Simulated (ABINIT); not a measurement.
Phonons q calculation, with input and output: Ge (part 1 of 2)

Ge (Fd-3m, 2 atoms in the cell), computed with Kohn-Sham DFT of a periodic cell, PBE, spin-orbit coupling, PseudoDojo NC FR PBE v0.4 standard, no spin polarisation (ABINIT 10.8.3).

The structure derives from an entry of the Crystallography Open Database.

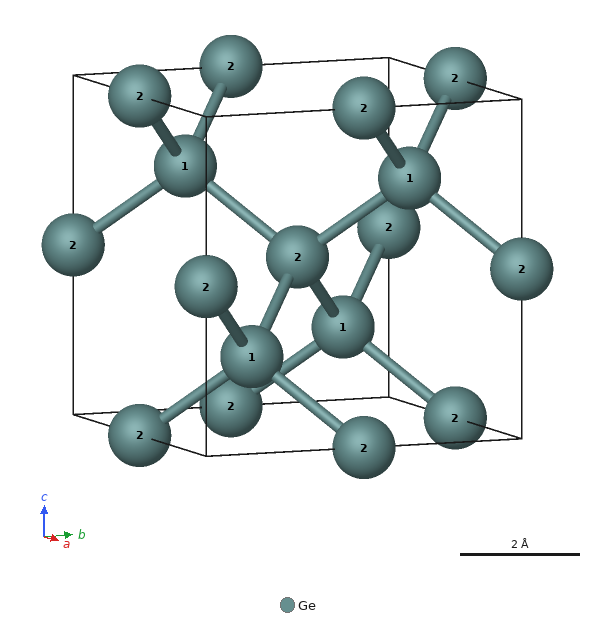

Figure 1. The structure (ball-and-stick view of the cell 4 times as large as that of the calculation, set on its symmetry axes, seen slightly off an axis; atoms are numbered from 1 in the order of the input). An atom can appear more than once, as a periodic image. Near neighbours in the periodic cell (some may lie outside the picture): Ge has 4 Ge at 2.50 Å.

### Input file
```
# Datasets
ndtset 2

# Pseudopotentials
pp_dirpath "./"
pseudos "Ge.upf"

# Structure
acell 7.7094982055 7.7094982055 7.7094982055
rprim
     0.0000000000     0.7071067812     0.7071067812
     0.7071067812     0.0000000000     0.7071067812
     0.7071067812     0.7071067812     0.0000000000
ntypat 1
znucl 32
natom 2
typat 1 1
chkprim 0
chksymtnons 0
tolsym 1.0e-6
xred
            3/4            3/4            3/4
            1/2            1/2            1/2

# Plane-wave basis
ecut 39.0
ecutsm 0.5

# k points
ngkpt 4 4 4
nshiftk 4
shiftk
     0.5000000000     0.5000000000     0.5000000000
     0.5000000000     0.0000000000     0.0000000000
     0.0000000000     0.5000000000     0.0000000000
     0.0000000000     0.0000000000     0.5000000000

# Exchange and correlation
ixc 11

# Bands and occupations
nband 40
occopt 3
tsmear 0.05 eV

# Spin
nspinor 2
nspden 1
so_psp 1*1

# SCF cycle
nstep 80

# Output
prteig 0
prtebands 0
prtwf 0
prtden 0
prtpot 0

# Dataset 1: ground state
kptopt1 1
tolvrs1 1.0e-15
prtwf1 1
tolwfr1 1.0e-14
nbdbuf1 4
nline1 6

# Dataset 2: atomic displacements at q = 0.5 0.25 0.75
rfphon2 1
rfatpol2 1 2
rfdir2 1 1 1
getwfk2 1
kptopt2 3
nqpt2 1
qpt2 1/2 1/4 3/4
tolvrs2 1.0e-8
```

Command:
```bash
mpirun --bind-to none -np 4 abinit run.abi > log 2>&1
```

### What the program printed
```
.Version 10.8.3 of ABINIT
 DATASET    1 : space group Fd -3 m (#227); Bravais cF (face-center cubic)
================================================================================
 Values of the parameters that define the memory need for DATASET  1.
     intxc =       0    ionmov =       0      iscf =       7    lmnmax =      14
     lnmax =      14     mgfft =      45  mpssoang =       5    mqgrid =    3001
     natom =       2  nloc_mem =       1    nspden =       1   nspinor =       2
    nsppol =       1      nsym =      48    n1xccc =    2501    ntypat =       1
    occopt =       3   xclevel =       2
       mpw =        3779          nfft =       91125          nkpt =          10
================================================================================
================================================================================

 DATASET    2 : space group Fd -3 m (#227); Bravais cF (face-center cubic)
================================================================================
 Values of the parameters that define the memory need for DATASET  2 (RF).
     intxc =       0      iscf =       7    lmnmax =      14     lnmax =      14
     mgfft =      45  mpssoang =       5    mqgrid =    3001     natom =       2
  nloc_mem =       1    nspden =       1   nspinor =       2    nsppol =       1
      nsym =      48    n1xccc =    2501    ntypat =       1    occopt =       3
   xclevel =       2
      nfft =       91125          nkpt =         256
================================================================================
================================================================================

--------------------------------------------------------------------------------
------------- Echo of variables that govern the present computation ------------
--------------------------------------------------------------------------------
 -outvars: echo values of preprocessed input variables --------
            acell      7.7094982055E+00  7.7094982055E+00  7.7094982055E+00 Bohr
              amu      7.26100000E+01
          chkprim           0
      chksymtnons           0
             ecut      3.90000000E+01 Hartree
           ecutsm      5.00000000E-01 Hartree
           getwfk1          0
           getwfk2          1
              ixc          11
           jdtset        1    2
                       outvar_i_n : Printing only first  50 k-points.
           kptopt1          1
           kptopt2          3
         kptrlatt        4   -4    4     -4    4    4     -4   -4    4
          kptrlen      4.36115077E+01
            natom           2
            nband1         40
            nband2         40
           nbdbuf           4
           ndtset           2
            ngfft          45      45      45
             nkpt1         10
             nkpt2        256
            nline1          6
            nline2          4
             nqpt1          0
             nqpt2          1
          nspinor           2
            nstep          80
             nsym          48
           ntypat           1
                       prtocc : prtvol=0, do not print more k-points.
           occopt           3
        optdriver1          0
        optdriver2          1
           prtden           0
        prtebands           0
           prteig           0
            prtwf1          1
            prtwf2          0
              qpt1     0.00000000E+00  0.00000000E+00  0.00000000E+00
              qpt2     5.00000000E-01  2.50000000E-01  7.50000000E-01
           rfphon1          0
           rfphon2          1
            rprim      0.0000000000E+00  7.0710678120E-01  7.0710678120E-01
                       7.0710678120E-01  0.0000000000E+00  7.0710678120E-01
                       7.0710678120E-01  7.0710678120E-01  0.0000000000E+00
           shiftk      5.00000000E-01  5.00000000E-01  5.00000000E-01
          spgroup         227
           tolsym      1.00000000E-06
           tolvrs1     1.00000000E-15
           tolvrs2     1.00000000E-08
           tolwfr1     1.00000000E-14
           tolwfr2     0.00000000E+00
           tsmear      1.83746611E-03 Hartree
            typat      1  1
                       outvars : Printing only first  50 k-points.
           xangst      4.3271654972E+00  4.3271654972E+00  4.3271654972E+00
                       2.8847769981E+00  2.8847769981E+00  2.8847769981E+00
            xcart      8.1771576911E+00  8.1771576911E+00  8.1771576911E+00
                       5.4514384608E+00  5.4514384608E+00  5.4514384608E+00
             xred      7.5000000000E-01  7.5000000000E-01  7.5000000000E-01
                       5.0000000000E-01  5.0000000000E-01  5.0000000000E-01
            znucl       32.00000

================================================================================

 chkinp: Checking input parameters for consistency, jdtset=   1.

 chkinp: Checking input parameters for consistency, jdtset=   2.

================================================================================
== DATASET  1 ==================================================================

--- !DatasetInfo
iteration_state: {dtset: 1, }
dimensions: {natom: 2, nkpt: 10, mband: 40, nsppol: 1, nspinor: 2, nspden: 1, mpw: 3779, }
cutoff_energies: {ecut:  39.0, pawecutdg:  -1.0, }
electrons: {nelect:   2.80000000E+01, charge:   0.00000000E+00, occopt:   3.00000000E+00, tsmear:   1.83746611E-03, }
meta: {optdriver: 0, ionmov: 0, optcell: 0, iscf: 7, paral_kgb: 0, }
...

 Exchange-correlation functional for the present dataset will be:
  GGA: Perdew-Burke-Ernzerhof functional - ixc=11
  J.P.Perdew, K.Burke, M.Ernzerhof, PRL 77, 3865 (1996)

 Real(R)+Recip(G) space primitive vectors, cartesian coordinates (Bohr,Bohr^-1):
 R(1)=  0.0000000  5.4514385  5.4514385  G(1)= -0.0917189  0.0917189  0.0917189
 R(2)=  5.4514385  0.0000000  5.4514385  G(2)=  0.0917189 -0.0917189  0.0917189
 R(3)=  5.4514385  5.4514385  0.0000000  G(3)=  0.0917189  0.0917189 -0.0917189
 Unit cell volume ucvol=  3.2401367E+02 bohr^3
 Angles (23,13,12)=  6.00000000E+01  6.00000000E+01  6.00000000E+01 degrees

 getcut: wavevector=  0.0000  0.0000  0.0000  ngfft=  45  45  45
         ecut(hartree)=     39.000   => boxcut(ratio)=   2.03015

--- Pseudopotential description ------------------------------------------------
- pspini: atom type   1  psp file is ./Ge.upf
  32.00000  14.00000  180423                  znucl, zion, pspdat
12 -101130 2 -1 1578                          pspcod,pspxc,lmax,lloc,mmax
     nproj     2     3     2     0
     spin-orbit psp
        nprojso     4     3     0

   1.73118262E+03                                ecore*ucvol(ha*bohr**3)
--------------------------------------------------------------------------------

================================================================================

--- !BeginCycle
iteration_state: {dtset: 1, }
solver: {iscf: 7, nstep: 80, nline: 6, wfoptalg: 0, }
tolerances: {tolwfr: 1.00E-14, tolvrs: 1.00E-15, }
...

     iter   Etot(hartree)      deltaE(h)  residm     vres2
 ETOT  1  -178.56706367586    -1.786E+02 7.926E-02 4.920E+00
 ETOT  2  -178.61288962366    -4.583E-02 5.264E-07 5.202E-01
 ETOT  3  -178.61293001978    -4.040E-05 1.126E-06 1.870E-02
 ETOT  4  -178.61293259615    -2.576E-06 2.589E-08 1.019E-03
 ETOT  5  -178.61293266846    -7.231E-08 1.757E-09 1.260E-04
 ETOT  6  -178.61293267376    -5.303E-09 3.147E-10 4.057E-06
 ETOT  7  -178.61293267409    -3.232E-10 1.669E-11 4.254E-08
 ETOT  8  -178.61293267409    -7.105E-13 1.431E-13 4.183E-10
 ETOT  9  -178.61293267409     2.416E-12 9.987E-15 1.186E-11
 ETOT 10  -178.61293267409    -4.547E-13 9.996E-15 6.482E-13
 ETOT 11  -178.61293267409    -2.814E-12 9.984E-15 9.899E-15
 ETOT 12  -178.61293267408     9.265E-12 9.961E-15 1.655E-16

 At SCF step   12  max residual=  9.96E-15 < tolwfr=  1.00E-14 AND vres2   =  1.66E-16 < tolvrs=  1.00E-15 =>converged.

 Cartesian components of stress tensor (hartree/bohr^3)
  sigma(1 1)=  6.43515844E-06  sigma(3 2)=  0.00000000E+00
  sigma(2 2)=  6.43515844E-06  sigma(3 1)=  0.00000000E+00
  sigma(3 3)=  6.43515844E-06  sigma(2 1)=  0.00000000E+00

--- !ResultsGS
iteration_state: {dtset: 1, }
comment   : Summary of ground state results
lattice_vectors:
- [  0.0000000,   5.4514385,   5.4514385, ]
- [  5.4514385,   0.0000000,   5.4514385, ]
- [  5.4514385,   5.4514385,   0.0000000, ]
lattice_lengths: [   7.70950,    7.70950,    7.70950, ]
lattice_angles: [ 60.000,  60.000,  60.000, ] # degrees, (23, 13, 12)
lattice_volume:   3.2401367E+02
convergence: {deltae:  9.265E-12, res2:  1.655E-16, residm:  9.961E-15, diffor: null, }
etotal    :  -1.78612933E+02
entropy   :   0.00000000E+00
fermie    :   1.29078044E-01
cartesian_stress_tensor: # hartree/bohr^3
- [  6.43515844E-06,   0.00000000E+00,   0.00000000E+00, ]
- [  0.00000000E+00,   6.43515844E-06,   0.00000000E+00, ]
- [  0.00000000E+00,   0.00000000E+00,   6.43515844E-06, ]
pressure_GPa:  -1.8933E-01
xred      :
- [  7.5000E-01,   7.5000E-01,   7.5000E-01, Ge]
- [  5.0000E-01,   5.0000E-01,   5.0000E-01, Ge]
cartesian_forces: # hartree/bohr
- [ -0.00000000E+00,  -0.00000000E+00,  -0.00000000E+00, ]
- [ -0.00000000E+00,  -0.00000000E+00,  -0.00000000E+00, ]
force_length_stats: {min:   0.00000000E+00, max:   0.00000000E+00, mean:   0.00000000E+00, }
...

 Integrated electronic density in atomic spheres:
 ------------------------------------------------
 Atom  Sphere_radius  Integrated_density
    1        2.00000         11.50786930
    2        2.00000         11.52308134
================================================================================

 ----iterations are completed or convergence reached----

 Mean square residual over all n,k,spin=   42.130E-16; max=  99.614E-16
 reduced coordinates (array xred) for    2 atoms
       0.750000000000      0.750000000000      0.750000000000
       0.500000000000      0.500000000000      0.500000000000
 rms dE/dt=  0.0000E+00; max dE/dt=  0.0000E+00; dE/dt below (all hartree)
    1       0.000000000000      0.000000000000      0.000000000000
    2       0.000000000000      0.000000000000      0.000000000000

 cartesian coordinates (angstrom) at end:
    1      4.32716549717452     4.32716549717452     4.32716549717452
    2      2.88477699811634     2.88477699811634     2.88477699811634
```
